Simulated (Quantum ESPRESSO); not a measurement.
# The Be K absorption edge of Be₂B

Be₂B in the cubic space group Fm3̄m, with a = 4.670 Å. The nearest neighbours of the Be atom in question are four B at 2.02 Å and six Be at 2.33 Å. Quantum ESPRESSO's XSpectra gave the spectrum, with LDA and dipole transitions into the empty bands. One of the 18 atoms of the repeated cell carries a core hole, and the excited electron sits in the lowest empty state. Each line is drawn as a Lorentzian of 0.4 eV half width that widens to 1.75 eV at 25 eV.

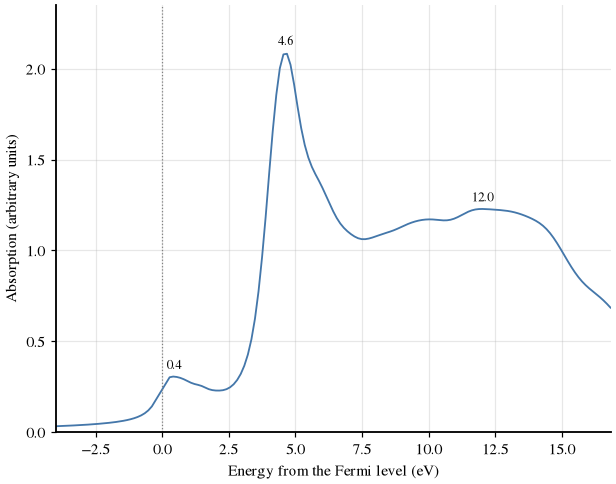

## Questions

1. Which states does this edge probe?
2. At what energy does the absorption peak in the range shown?
3. At what energy does the curve first reach half of its greatest height?

## Answers

1. A K edge shows transitions from the 1s level into empty p states on the absorbing atom.
2. 4.6 eV above the Fermi level.
3. At about 3.8 eV.

The holes repeat every 5.7 Å, close enough that they may still act on each other.

Values given without a source come from calculations.

Wall times of the underlying runs (LDA, Be2B, cutoff 43 Ry), all on 4 MPI ranks of AMD EPYC 7R43 (Zen 3), shared host:

| program | run | atoms | k-mesh | core hole | wall time |
| --- | --- | --- | --- | --- | --- |
| Quantum ESPRESSO's pw.x | SCF | 3 | 10×10×10 | – | 3.7 s |
| Quantum ESPRESSO's pw.x | SCF | 18 | 5×5×5 | XCH | 53 s |
| Quantum ESPRESSO's xspectra.x | absorption spectrum | 18 | 6×6×6 | XCH | 3.4 min |

Each time is that of one step. Some steps read the files of earlier runs, which need not all be listed here.

[This study's Quantum ESPRESSO runs used version 7.5.]
